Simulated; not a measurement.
# ZnS (F-43m): V_Zn, q = +1

Wanted: the geometry of V_Zn at charge +1 in ZnS (F-43m), and the states that it brings. We take a cell of 54 host atoms with 1 Zn taken out.

Main program and level: unnamed code; plane-wave PAW DFT, r2SCAN; relaxation and single points of a defect supercell at fixed charge in a uniform background.

**1. Set-up**

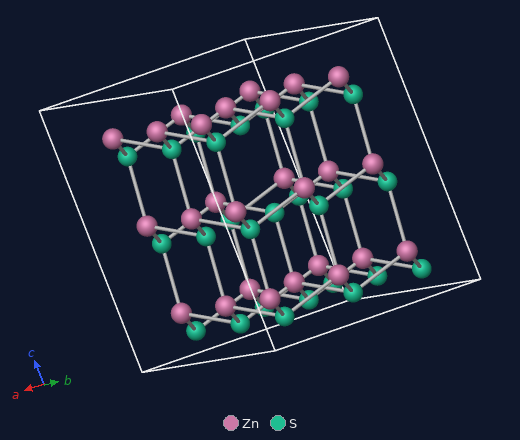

The starting structure, seen from a free direction (zinc pink, sulfur teal).

The cell holds 53 atoms: 26 Zn and 27 S. Cell: a = 11.778 Å, b = 11.778 Å, c = 11.778 Å, α = 60.0°, β = 60.0°, γ = 60.0°. It derives from ZnS (space group F-43m). Nearest the centre at fractional (0.667, 0.333, 0.667): S22 at 2.40 Å, S28 at 2.40 Å, S24 at 2.40 Å, S40 at 2.40 Å, Zn37 at 3.93 Å, Zn35 at 3.93 Å, Zn41 at 3.93 Å, Zn29 at 3.93 Å. The cell carries charge +1.

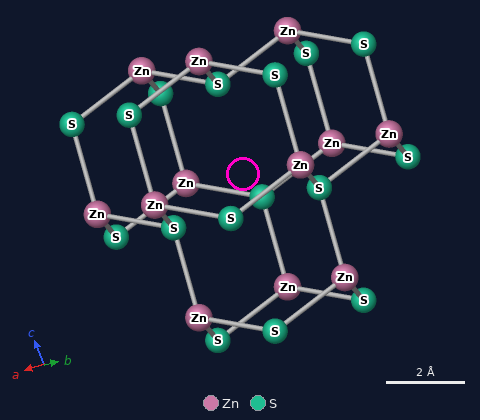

The atoms within 5 Å of the centre. A ring marks the centre wherever it is empty.

Structure file:

```xyz
53
Lattice="0.0000 8.3280 8.3280 8.3280 0.0000 8.3280 8.3280 8.3280 0.0000" Properties=species:S:1:pos:R:3 pbc="T T T"
Zn    0.0000    0.0000    0.0000
S     4.1640    4.1640    4.1640
Zn    2.7760    2.7760    0.0000
S     6.9400    6.9400    4.1640
Zn    5.5520    5.5520    0.0000
S     9.7161    9.7161    4.1640
Zn    2.7760    0.0000    2.7760
S     6.9400    4.1640    6.9400
Zn    5.5520    2.7760    2.7760
S     9.7161    6.9400    6.9400
Zn    8.3280    5.5520    2.7760
S    12.4921    9.7161    6.9400
Zn    5.5520    0.0000    5.5520
S     9.7161    4.1640    9.7161
Zn    8.3280    2.7760    5.5520
S    12.4921    6.9400    9.7161
Zn   11.1041    5.5520    5.5520
S    15.2681    9.7161    9.7161
Zn    0.0000    2.7760    2.7760
S     4.1640    6.9400    6.9400
Zn    2.7760    5.5520    2.7760
S     6.9400    9.7161    6.9400
Zn    5.5520    8.3280    2.7760
S     9.7161   12.4921    6.9400
Zn    2.7760    2.7760    5.5520
S     6.9400    6.9400    9.7161
Zn    5.5520    5.5520    5.5520
S     9.7161    9.7161    9.7161
Zn    8.3280    8.3280    5.5520
S    12.4921   12.4921    9.7161
Zn    5.5520    2.7760    8.3280
S     9.7161    6.9400   12.4921
Zn    8.3280    5.5520    8.3280
S    12.4921    9.7161   12.4921
Zn   11.1041    8.3280    8.3280
S    15.2681   12.4921   12.4921
Zn    0.0000    5.5520    5.5520
S     4.1640    9.7161    9.7161
Zn    2.7760    8.3280    5.5520
S     6.9400   12.4921    9.7161
Zn    5.5520   11.1041    5.5520
S     9.7161   15.2681    9.7161
Zn    2.7760    5.5520    8.3280
S     6.9400    9.7161   12.4921
Zn    5.5520    8.3280    8.3280
S     9.7161   12.4921   12.4921
S    12.4921   15.2681   12.4921
Zn    5.5520    5.5520   11.1041
S     9.7161    9.7161   15.2681
Zn    8.3280    8.3280   11.1041
S    12.4921   12.4921   15.2681
Zn   11.1041   11.1041   11.1041
S    15.2681   15.2681   15.2681
```

The host's dielectric constants go in as inputs: 6.09 for the electrons alone, 9.21 with the ions, computed on the host (DFPT, PBEsol, on the r2SCAN cell), and a cell off the functional's own equilibrium shifts the ionic part.

The relaxed host is scaled by +3.0 % along all axes; the dielectric constants are those of the unstrained host.

The cell's shortest repeat is 11.8 Å.

The run is spin-polarised, with the moment locked to 1 μB.

**2. Geometry, r2SCAN**

Random displacements of about 0.05 Å break the site symmetry at the start, so that the relaxation can reach a distorted minimum if there is one. Forces are taken at one point at (¼, ¼, ¼). The cell holds 1 electron fewer than the neutral one, with a uniform background that keeps it neutral on the whole. The electron count is odd, so at least one spin is unpaired; this run locks the moment at 1 μB.

The input, qp1_M1.relax/input.yaml:

```yaml
crystal:
  lattice:
    - [0.0, 2.77601606, 2.77601606]
    - [2.77601606, 0.0, 2.77601606]
    - [2.77601606, 2.77601606, 0.0]
  atoms:
    - { symbol: Zn, position: [0.0, 0.0, 0.0] }
    - { symbol: S, position: [0.75, 0.75, 0.75] }
  supercell: [3, 3, 3]
  defects: [{ vacancy: 46 }]
total_charge: 1
basis:
  ecutwfc: 500
  xc_grid: 2
hamiltonian:
  xc: r2scan
  pseudopotentials: { kind: paw, paw: { folder: soft_1 } }
kpoints:
  mp_grid: { grid: [1, 1, 1], shift: [0.25, 0.25, 0.25] }
magnetization:
  spin_polarized: true
  initial_magnetization: 1
  spin_locking: { lock_magnetization: hard }
scf:
  occupations: { method: fixed }
  max_iter: 100
output:
  forces: true
  charged_corrections: { epsilon: 6.09, static_epsilon: 9.21 }
relax:
  f_tol: 0.02
  max_steps: 80
  random_displacement: { amplitude: 0.05, seed: 7405 }
checkpoint:
  write: "../qp1_M1.relax.run"
  compress: false
  write_wavefunctions: true
  write_every: 100000
```

On the command line:

```
> dft run input.yaml --threads 4 --pin off --max-ram 15073MiB --backend cpu --events-out ev --progress --plain --runs-dir out
```

Numbers of over 12 decimals in the logs are rounded to 6 here.

Output:

```text
[... repeated set-up lines and file paths are left out, and long positions are rounded to six places ...]
Warning: This run holds its total moment fixed (magnetization.spin_locking.lock_magnetization: hard) and mixes its density by anderson or broyden (scf.mixing.algorithm, typed or taken by auto). [...]
Engine: dft, aarch64-unknown-linux-gnu
Pseudopotentials: kind: paw
Pseudopotential: Zn, paw, valence charge 12, recommended cutoff 500 eV (meta_gga), soft_1/Zn.paw
Pseudopotential: S, paw, valence charge 6, recommended cutoff 500 eV (meta_gga), soft_1/S.paw
Functional definition: r2SCAN
  parameter k0 = 0.174
  parameter k1 = 0.065
  parameter a1 = 4.9479
  exchange = r2scan_x(k0 = k0, k1 = k1, a1 = a1)
  correlation = r2scan_c
Crystal: 53 atoms, lattice volume = 1155.207 Å³
Basis set: ecut = 500 eV, 29363 PW (Γ), exchange–correlation on 180×180×180 points (8 copies of the dense FFT grid, shifted against one another)
Bands: 290, of which v1, the nominal top of the filled ones, is band 237 counted from 1 (236 counted from 0)
Symmetry: 1 space group operations
k-points: 1
Non-local potential: Zn, projectors of the file, l = 0: 2, l = 1: 2, l = 2: 3, l = 3: 1
Non-local potential: S, projectors of the file, l = 0: 2, l = 1: 2, l = 2: 1
PAW form: soft (Blöchl's): semilocal exchange-correlation on the pseudo side does not see the compensation charge
PAW frozen core: Zn, regenerated for the run's functional (the file was generated under x = pbe(κ = 0.804, μ = 0.219515), c = pbe(β = 0.066725))
PAW frozen core: S, regenerated for the run's functional (the file was generated under x = pbe(κ = 0.804, μ = 0.219515), c = pbe(β = 0.066725))
PAW one-centre angular grid: Zn, 590 points (default); XC on 160 Gauss nodes
PAW one-centre angular grid: S, 302 points (default); XC on 160 Gauss nodes
Initial density: superposition of atomic densities (chi_scale 0.1, normalization cell, long waves kept (reshape's long-wave potential 0.16 eV rms))
Starting moments: Σ|m| = 1 μB on 53 of 53 sites
Initial wavefunctions: pseudopotential atomic-orbital guess
Functional: x = r2scan, c = r2scan; τ floored in thin density (d = 2e-4 eV/Å³)
SCF iter   1: F=—  HF=-110976.137028 eV  |F-HF|=—  |Δ(HF+E_count)|=         —  Δρ=3.18e-2 (↑2.95e-2 ↓3.18e-2)  dr2=2.63e1  dr2_τ=9.07e-2  dr2_m=8.37e-2  M=1.000 μB ∫|m|=1.051 μB  β_m=1.20  ethr=3.10e-3  ⟨swp⟩=4.0  Hψ=2110  notcnv=0  defer=102
preconditioner: auto → Resta (q_TF=auto, 2.351 Å⁻¹)  ε∞=5.2  [insulator: Δε(μ)=0.057 eV  Ē_g=11.626 eV  n_scr=258 (ndim 8)  ℏωp=23.8 eV  f_vac=0.007  ε∞_Penn≈5.2]
spin=Collinear: Resta preconditioning applied to the charge; magnetization (m = ρ↑ − ρ↓) channel mixes plain (no charge-response kernel on spin).
SCF iter   2: F=—  HF=-110972.905033 eV  |F-HF|=—  |Δ(HF+E_count)|=    3.23e0  Δρ=1.78e-2 (↑1.78e-2 ↓1.70e-2)  dr2=1.29e1  dr2_τ=5.25e-2  dr2_m=2.90e-2  M=1.000 μB ∫|m|=1.670 μB  β_m=1.20  ethr=3.10e-3  ⟨swp⟩=2.0  Hψ=1055  notcnv=0  defer=103  κ⁻¹=1.0e0(r=1)
SCF iter   3: F=—  HF=-110972.649558 eV  |F-HF|=—  |Δ(HF+E_count)|=   2.55e-1  Δρ=1.15e-2 (↑1.15e-2 ↓1.14e-2)  dr2=4.71e0  dr2_τ=2.58e-2  dr2_m=8.89e-3  M=1.000 μB ∫|m|=1.752 μB  β_m=1.20  ethr=2.72e-3  ⟨swp⟩=2.0  Hψ=634  notcnv=0  defer=102  κ⁻¹=2.1e-1(r=2)
SCF iter   4: F=—  HF=-110972.500111 eV  |F-HF|=—  |Δ(HF+E_count)|=   1.49e-1  Δρ=5.53e-3 (↑5.53e-3 ↓5.38e-3)  dr2=1.55e0  dr2_τ=4.89e-3  dr2_m=1.17e-2  M=1.000 μB ∫|m|=2.077 μB  β_m=1.20  ethr=9.95e-4  ⟨swp⟩=2.5  Hψ=739  notcnv=0  defer=103  κ⁻¹=1.3e-2(r=3)
SCF iter   5: F=—  HF=-110972.508832 eV  |F-HF|=—  |Δ(HF+E_count)|=   8.72e-3  Δρ=3.78e-3 (↑3.04e-3 ↓3.78e-3)  dr2=7.94e-1  dr2_τ=2.81e-3  dr2_m=1.17e-2  M=1.000 μB ∫|m|=2.254 μB  β_m=1.20  ethr=3.28e-4  ⟨swp⟩=2.5  Hψ=1062  notcnv=0  defer=103  κ⁻¹=4.6e-3(r=4)
SCF iter   6: F=—  HF=-110972.538281 eV  |F-HF|=—  |Δ(HF+E_count)|=   2.94e-2  Δρ=2.64e-3 (↑2.51e-3 ↓2.64e-3)  dr2=4.61e-1  dr2_τ=1.28e-3  dr2_m=5.05e-3  M=1.000 μB ∫|m|=2.502 μB  β_m=1.20  ethr=1.68e-4  ⟨swp⟩=2.0  Hψ=910  notcnv=0  defer=103  κ⁻¹=1.9e-3(r=5)
SCF iter   7: F=—  HF=-110972.561551 eV  |F-HF|=—  |Δ(HF+E_count)|=   2.33e-2  Δρ=4.87e-3 (↑4.87e-3 ↓1.47e-3)  dr2=8.03e-1  dr2_τ=4.65e-3  dr2_m=7.41e-2  M=1.000 μB ∫|m|=2.945 μB  β_m=1.20  ethr=9.75e-5  ⟨swp⟩=3.0  Hψ=1152  notcnv=0  defer=103  κ⁻¹=1.4e-3(r=6)
SCF iter   8: F=—  HF=-110972.600517 eV  |F-HF|=—  |Δ(HF+E_count)|=   3.90e-2  Δρ=5.08e-3 (↑5.08e-3 ↓1.10e-3)  dr2=9.62e-1  dr2_τ=4.87e-3  dr2_m=6.93e-2  M=1.000 μB ∫|m|=2.958 μB  β_m=1.20  ethr=9.75e-5  ⟨swp⟩=2.0  Hψ=983  notcnv=0  defer=103  κ⁻¹=3.3e-4(r=7)
SCF iter   9: F=—  HF=-110972.616603 eV  |F-HF|=—  |Δ(HF+E_count)|=   1.61e-2  Δρ=4.62e-3 (↑4.62e-3 ↓9.74e-4)  dr2=8.88e-1  dr2_τ=3.77e-3  dr2_m=5.01e-2  M=1.000 μB ∫|m|=2.971 μB  β_m=1.20  ethr=9.75e-5  ⟨swp⟩=2.5  Hψ=981  notcnv=0  defer=103  κ⁻¹=8.0e-5(r=8)
SCF iter  10: F=—  HF=-110972.599853 eV  |F-HF|=—  |Δ(HF+E_count)|=   1.68e-2  Δρ=4.19e-3 (↑4.19e-3 ↓9.44e-4)  dr2=7.35e-1  dr2_τ=3.08e-3  dr2_m=4.08e-2  M=1.000 μB ∫|m|=2.952 μB  β_m=1.20  ethr=9.75e-5  ⟨swp⟩=2.0  Hψ=484  notcnv=0  defer=100  κ⁻¹=4.3e-5(r=8)
SCF iter  11: F=—  HF=-110972.581427 eV  |F-HF|=—  |Δ(HF+E_count)|=   1.84e-2  Δρ=2.52e-3 (↑2.52e-3 ↓9.28e-4)  dr2=2.65e-1  dr2_τ=1.27e-3  dr2_m=1.46e-2  M=1.000 μB ∫|m|=2.731 μB  β_m=1.20  ethr=9.75e-5  ⟨swp⟩=2.0  Hψ=925  notcnv=0  defer=103  κ⁻¹=1.4e-4(r=8)
SCF iter  12: F=—  HF=-110972.583261 eV  |F-HF|=—  |Δ(HF+E_count)|=   1.83e-3  Δρ=2.50e-3 (↑2.50e-3 ↓7.62e-4)  dr2=2.55e-1  dr2_τ=1.21e-3  dr2_m=1.59e-2  M=1.000 μB ∫|m|=2.649 μB  β_m=1.20  ethr=5.59e-5  ⟨swp⟩=2.5  Hψ=995  notcnv=0  defer=103  κ⁻¹=1.4e-4(r=8)
SCF iter  13: F=—  HF=-110972.582431 eV  |F-HF|=—  |Δ(HF+E_count)|=   8.29e-4  Δρ=2.44e-3 (↑2.44e-3 ↓5.59e-4)  dr2=2.36e-1  dr2_τ=1.13e-3  dr2_m=1.52e-2  M=1.000 μB ∫|m|=2.650 μB  β_m=1.20  ethr=5.39e-5  ⟨swp⟩=1.5  Hψ=483  notcnv=0  defer=101  κ⁻¹=1.2e-4(r=8)
SCF iter  14: F=—  HF=-110972.576204 eV  |F-HF|=—  |Δ(HF+E_count)|=   6.23e-3  Δρ=2.30e-3 (↑2.30e-3 ↓3.53e-4)  dr2=2.00e-1  dr2_τ=9.96e-4  dr2_m=1.36e-2  M=1.000 μB ∫|m|=2.738 μB  β_m=1.20  ethr=5.00e-5  ⟨swp⟩=2.5  Hψ=911  notcnv=0  defer=103  κ⁻¹=9.9e-5(r=8)
SCF iter  15: F=—  HF=-110972.576736 eV  |F-HF|=—  |Δ(HF+E_count)|=   5.32e-4  Δρ=1.49e-3 (↑1.49e-3 ↓2.73e-4)  dr2=8.06e-2  dr2_τ=4.03e-4  dr2_m=5.54e-3  M=1.000 μB ∫|m|=2.718 μB  β_m=1.20  ethr=4.22e-5  ⟨swp⟩=1.5  Hψ=483  notcnv=0  defer=100  κ⁻¹=1.0e-4(r=8)
[...]
SCF iter   6: F=—  HF=-110973.302715 eV  |F-HF|=—  |Δ(HF+E_count)|=   4.98e-7  Δρ=1.72e-5 (↑1.72e-5 ↓1.72e-5)  dr2=9.52e-6  dr2_τ=6.33e-8  dr2_m=2.06e-7  M=1.000 μB ∫|m|=3.127 μB  β_m=1.20  ethr=9.37e-9  ⟨swp⟩=2.0  Hψ=936  notcnv=0  defer=93  κ⁻¹=7.2e-4(r=5)
SCF iter   7: F=—  HF=-110973.302719 eV  |F-HF|=—  |Δ(HF+E_count)|=   3.55e-6  Δρ=1.15e-5 (↑6.62e-6 ↓1.15e-5)  dr2=5.90e-6  dr2_τ=3.72e-8  dr2_m=2.82e-7  M=1.000 μB ∫|m|=3.127 μB  β_m=1.20  ethr=2.01e-9  ⟨swp⟩=2.0  Hψ=956  notcnv=0  defer=93  κ⁻¹=3.5e-4(r=6)
SCF iter   8: F=—  HF=-110973.302719 eV  |F-HF|=—  |Δ(HF+E_count)|=   1.60e-7  Δρ=7.08e-6 (↑5.26e-6 ↓7.08e-6)  dr2=2.84e-6  dr2_τ=1.19e-8  dr2_m=7.50e-8  M=1.000 μB ∫|m|=3.128 μB  β_m=1.20  ethr=1.25e-9  ⟨swp⟩=2.0  Hψ=931  notcnv=0  defer=93  κ⁻¹=1.2e-4(r=7)
SCF iter   9: F=—  HF=-110973.302719 eV  |F-HF|=—  |Δ(HF+E_count)|=   3.27e-7  Δρ=3.18e-6 (↑2.58e-6 ↓3.18e-6)  dr2=5.42e-7  dr2_τ=3.63e-9  dr2_m=2.31e-8  M=1.000 μB ∫|m|=3.127 μB  β_m=1.20  ethr=6.01e-10  ⟨swp⟩=2.0  Hψ=960  notcnv=0  defer=93  κ⁻¹=1.1e-5(r=8)
SCF iter  10: F=—  HF=-110973.302719 eV  |F-HF|=—  |Δ(HF+E_count)|=   2.67e-8  Δρ=2.08e-6 (↑1.40e-6 ↓2.08e-6)  dr2=2.03e-7  dr2_τ=9.33e-10  dr2_m=5.57e-9  M=1.000 μB ∫|m|=3.127 μB  β_m=1.20  ethr=1.14e-10  ⟨swp⟩=2.0  Hψ=947  notcnv=0  defer=93  κ⁻¹=4.4e-5(r=8)
SCF iter  11: F=-110973.302719 eV  HF=-110973.302719 eV  |F-HF|=5.92e-9  |Δ(HF+E_count)|=   1.70e-8  Δρ=6.97e-7 (↑6.97e-7 ↓6.22e-7)  dr2=1.93e-8  dr2_τ=1.93e-10  dr2_m=9.96e-10  M=1.000 μB ∫|m|=3.127 μB  ethr=2.11e-11  ⟨swp⟩=4.0  Hψ=2005  notcnv=0
SCF 7 converged in 11 iterations: F = -110973.302719 eV  dr2 = 1.93e-8
relax step   7: F+E_penalty+E_count = -110973.30271941 eV  Δ(F+E_penalty+E_count) = -9.080e-4 eV  max|allowed force component| = 5.564e-3 eV/Å  Δτ_max = 0.0144 Å  (11 SCF iters, accepted)
NSCF: frozen V_eff on 1 k-points
the band table was solved once a step of the walk had ended and its energy, with any forces and stress, was formed, with the checks that follow a solve (2560 applications of the Hamiltonian). They found nothing against the state; [...]
iter 1 solved again at ethr=4.06e-12 eV; its pass at ethr=3.10e-3 eV (dr2=1.92e-8 eV) is discarded
SCF iter   1: F=—  HF=-110973.302719 eV  |F-HF|=—  |Δ(HF+E_count)|=         —  Δρ=6.97e-7 (↑6.97e-7 ↓6.22e-7)  dr2=1.93e-8  dr2_τ=1.92e-10  dr2_m=9.97e-10  M=1.000 μB ∫|m|=3.127 μB  β_m=1.20  ethr=4.06e-12  ⟨swp⟩=1.0  Hψ=1614  notcnv=0
SCF iter   2: F=-110973.302719 eV  HF=-110973.302719 eV  |F-HF|=2.42e-9  |Δ(HF+E_count)|=   5.69e-9  Δρ=5.02e-7 (↑5.02e-7 ↓4.61e-7)  dr2=1.42e-8  dr2_τ=5.49e-11  dr2_m=2.04e-10  M=1.000 μB ∫|m|=3.127 μB  ethr=4.06e-12  ⟨swp⟩=3.0  Hψ=1516  notcnv=0
SCF 8 converged in 2 iterations: F = -110973.302719 eV  dr2 = 1.42e-8
NSCF: frozen V_eff on 1 k-points
the band table was solved once a step of the walk had ended and its energy, with any forces and stress, was formed, with the checks that follow a solve (1825 applications of the Hamiltonian). They found nothing against the state; [...]
SCF converged after 2 iterations
Stability not checked: this state was not tested for a lower state beside it, because the mixer in use, unlike msr1, does not test its closes by its own steps (another_mixer; see scf.mixing.algorithm and scf.lower_state_search)
Magnetization: 1.0000 μB (237.0000 up, 236.0000 down)
Absolute magnetization: 3.1405 μB (∫|ρ↑−ρ↓|, with the PAW one-centre terms)
Spin contamination: 1.0163 ħ² per cell (⟨S²⟩ above its minimum at these occupations)
Per-site moments (μB) at R_I (Å): [(0.000536684, 0.988789), (0.091590, 0.987595), (8.921728932425918e-5, 0.986481), [... 50 left out ...]
Free energy (F): -110973.302719 eV
Harris-Foulkes:  -110973.302719 eV  (|F-HF|=2.42e-9)
Internal energy: -110973.302719 eV  (E = F + TS)
E sigma→0 (E₀):  -110973.302719 eV
Fermi energy:    4.200003 (↑ 4.200003, ↓ 4.124383) eV
--- Per-component energies (eV) ---
  E_band       = -544.370378
  E_kinetic    = 6575.362482
  E_local      = -62197.227356  (includes V_loc(G=0)·N_el)
  E_nonlocal   = 22421.825588
  E_hartree    = 23891.122932
  E_xc         = -4044.002564
  E_vxc        = -3681.865284  (∫ρ·V_xc dr)
  E_paw        = -66488.449949  (= ΣΔE_a)
  E_vpaw       = -11624.133574  (= ΣTr[D̂ρ^β])
  E_aug_tail   = 0.001880  (compensation charges beyond the density's cutoff)
  E_vtau       = 179.421760  (kinetic-family band-sum trace: ∫τ·v_τ [+ j·A + Jᵃ·Aᵃ] dr)
  E_ewald      = -31124.223992
  E_core_change = -7.711740  (= ΣΔE_core)
  E_smearing   = -0.000000  (= −TS)
  E_closure    = 0.000000  (closes the sum)
  E_deformation_potential = 10.701006  (in the stress; not in F)
  Σ components = -110973.302719   (vs F -110973.302719, Δ=0.00e0)
--- Forces (eV/Å), atoms counted from 1 ---
  atom   1  Zn    -0.00045218    -0.00105693    -0.00031016
  atom   2  S     -0.00174852     0.00011803     0.00321341
  [... 8 atoms left out ...]
  atom  11  Zn     0.00076827    -0.00028785    -0.00028901
  [... 10 atoms left out ...]
  atom  22  S     -0.00555513    -0.00216478    -0.00076694
  [... 1 atom left out ...]
  atom  24  S     -0.00050780     0.00161431    -0.00170109
  atom  25  Zn     0.00133623    -0.00101221    -0.00217583
  [... 2 atoms left out ...]
  atom  28  S      0.00005415     0.00092655     0.00217732
  [... 6 atoms left out ...]
  atom  35  Zn     0.00080224    -0.00221790    -0.00214672
  [... 1 atom left out ...]
  atom  37  Zn    -0.00012082    -0.00110637     0.00133071
  [... 2 atoms left out ...]
  atom  40  S      0.00024656    -0.00086615     0.00031139
  [... 2 atoms left out ...]
  atom  43  Zn    -0.00018368    -0.00138819     0.00082523
  [... 8 atoms left out ...]
  atom  52  Zn    -0.00032549    -0.00095912    -0.00104562
  [... 1 atom left out ...]
  max |Σ_I F_I| component: 1.88e-3 eV/Å
--- Charged-cell corrections in eV (Makov–Payne, q = +1.000 e, ε = 9.210) ---
  F (periodic)     = -110973.302719  (uncorrected; the corrections below are reported, never added to it)
  E_corr1          = +0.215187  (monopole, q²α_M/2εL)
  F Makov-Payne    = -110973.087533  (F + E_corr1; no measured alignment; for a localised charge, not one spread in a band: unchecked)
  no potential alignment in this run, which stands beside a crystal: run the host's input off dft write-host-input, and read the two finished runs by dft place-levels (neither reads a slab, a wire or a sheet, whose cell leaves a vacuum)
--- Band table (eV) ---
  k-point 0 ↑: bands = ["-8.8536", "-8.5288", "-8.4137", "-8.4134", [... 282 left out ...] "11.3854", "11.3858", "11.5887", "11.6160"]
  k-point 0 ↓: bands = ["-8.9263", "-8.6573", "-8.4268", "-8.3134", [... 282 left out ...] "11.3931", "11.3934", "11.5915", "11.6228"]
--- Relaxed structure (7 steps of the walk, 7 accepted, 0 SCFs on fresh bases) ---
  F+E_penalty+E_count = -110973.30271941 eV   max|allowed force component| = 5.564e-3 eV/Å
  atoms:
    - { symbol: Zn, position: [0.000617, 0.000101, -0.000970] }
    - { symbol: S, position: [0.251740, 0.249216, 0.250180] }
    [... 8 atoms left out ...]
    - { symbol: Zn, position: [0.001298, 0.333943, 0.666726] }
    [... 10 atoms left out ...]
    - { symbol: S, position: [0.570838, 0.236476, 0.569434] }
    [... 1 atom left out ...]
    - { symbol: S, position: [0.575658, 0.241198, 0.942218] }
    - { symbol: Zn, position: [0.332024, 0.334628, -0.000738] }
    [... 2 atoms left out ...]
    - { symbol: S, position: [0.575608, 0.609565, 0.574004] }
    [... 6 atoms left out ...]
    - { symbol: Zn, position: [0.332002, 0.666498, 0.667499] }
    [... 1 atom left out ...]
    - { symbol: Zn, position: [0.669063, -0.002512, -0.000695] }
    [... 2 atoms left out ...]
    - { symbol: S, position: [0.944131, 0.241160, 0.573992] }
    [... 2 atoms left out ...]
    - { symbol: Zn, position: [0.668431, 0.333921, -0.000582] }
    [... 8 atoms left out ...]
    - { symbol: Zn, position: [0.668429, 0.666719, 0.666744] }
    [... 1 atom left out ...]
```

Elapsed: 12 min, on 4 threads of Arm Neoverse V2, shared host; peak memory 5.1 GiB; 48 min of CPU time.

(Part 1 of 2 ends here.)

[Logs are printed without paths, hosts, clocks, repeated set-up lines and the standing remarks that a program may print on its own settings, such as how far it seeks lower states.]

[Hosts, paths, dates, database ids (printed as entryN), source tags and the programs' standing remarks are cut or masked in the printed files.]

[A defect's name tells the site on which it was built; relaxed atoms can leave that site.]

[For some hosts the program warned that the k-mesh of the response run may be too coarse for force constants and the static dielectric constant; such warnings are not shown here.]
